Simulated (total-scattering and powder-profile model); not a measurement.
# Reading crystallite size from peak widths: SrSi₂

SrSi₂ in the cubic space group P4₃32, with a = 6.515 Å. The lines were simulated for Cu Kα₁ radiation with everything equal but the crystallites: large ones, ones of 100 nm and 50 nm, and ones with a microstrain of 0.4 %. The left panel shows the shape that the simulation gives one line, without its neighbours; the right one shows the widths of all lines.

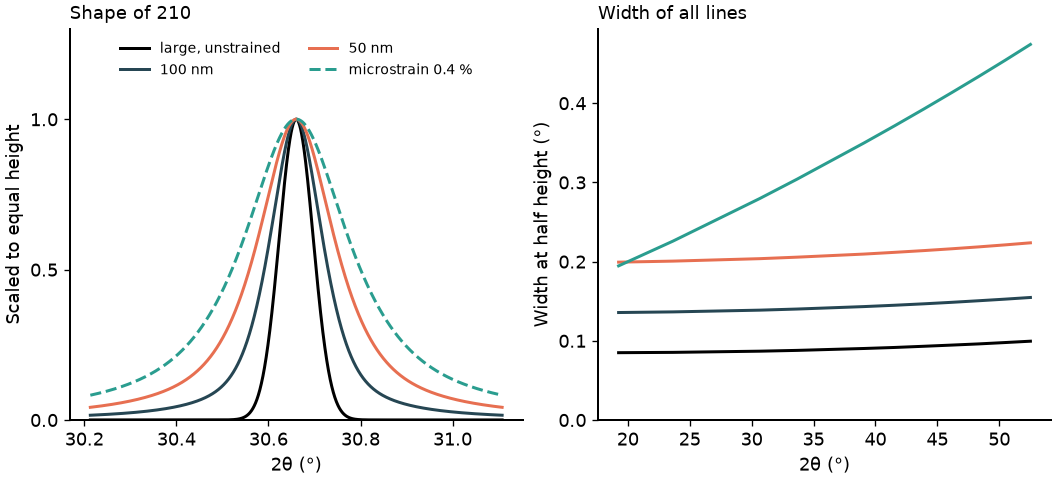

(210) at 30.7° is 0.087° wide for large, unstrained crystallites, which is the instrument's share, and 0.204° for crystallites of 50 nm. Scherrer's formula D = 0.9λ/(β cos θ), with the difference of 0.117° as β, gives 71 nm against the 50 nm put in; the two widths don't simply add, since the instrument's part is Gaussian and that of the size Lorentzian. Microstrain, a spread of the lattice constants, broadens lines by 4ε tan θ and so acts most at high angles (0.195° to 0.474° wide over this range at 0.4 %), while the size broadens them by 1/cos θ, nearly evenly at low angles. That difference tells the two apart.
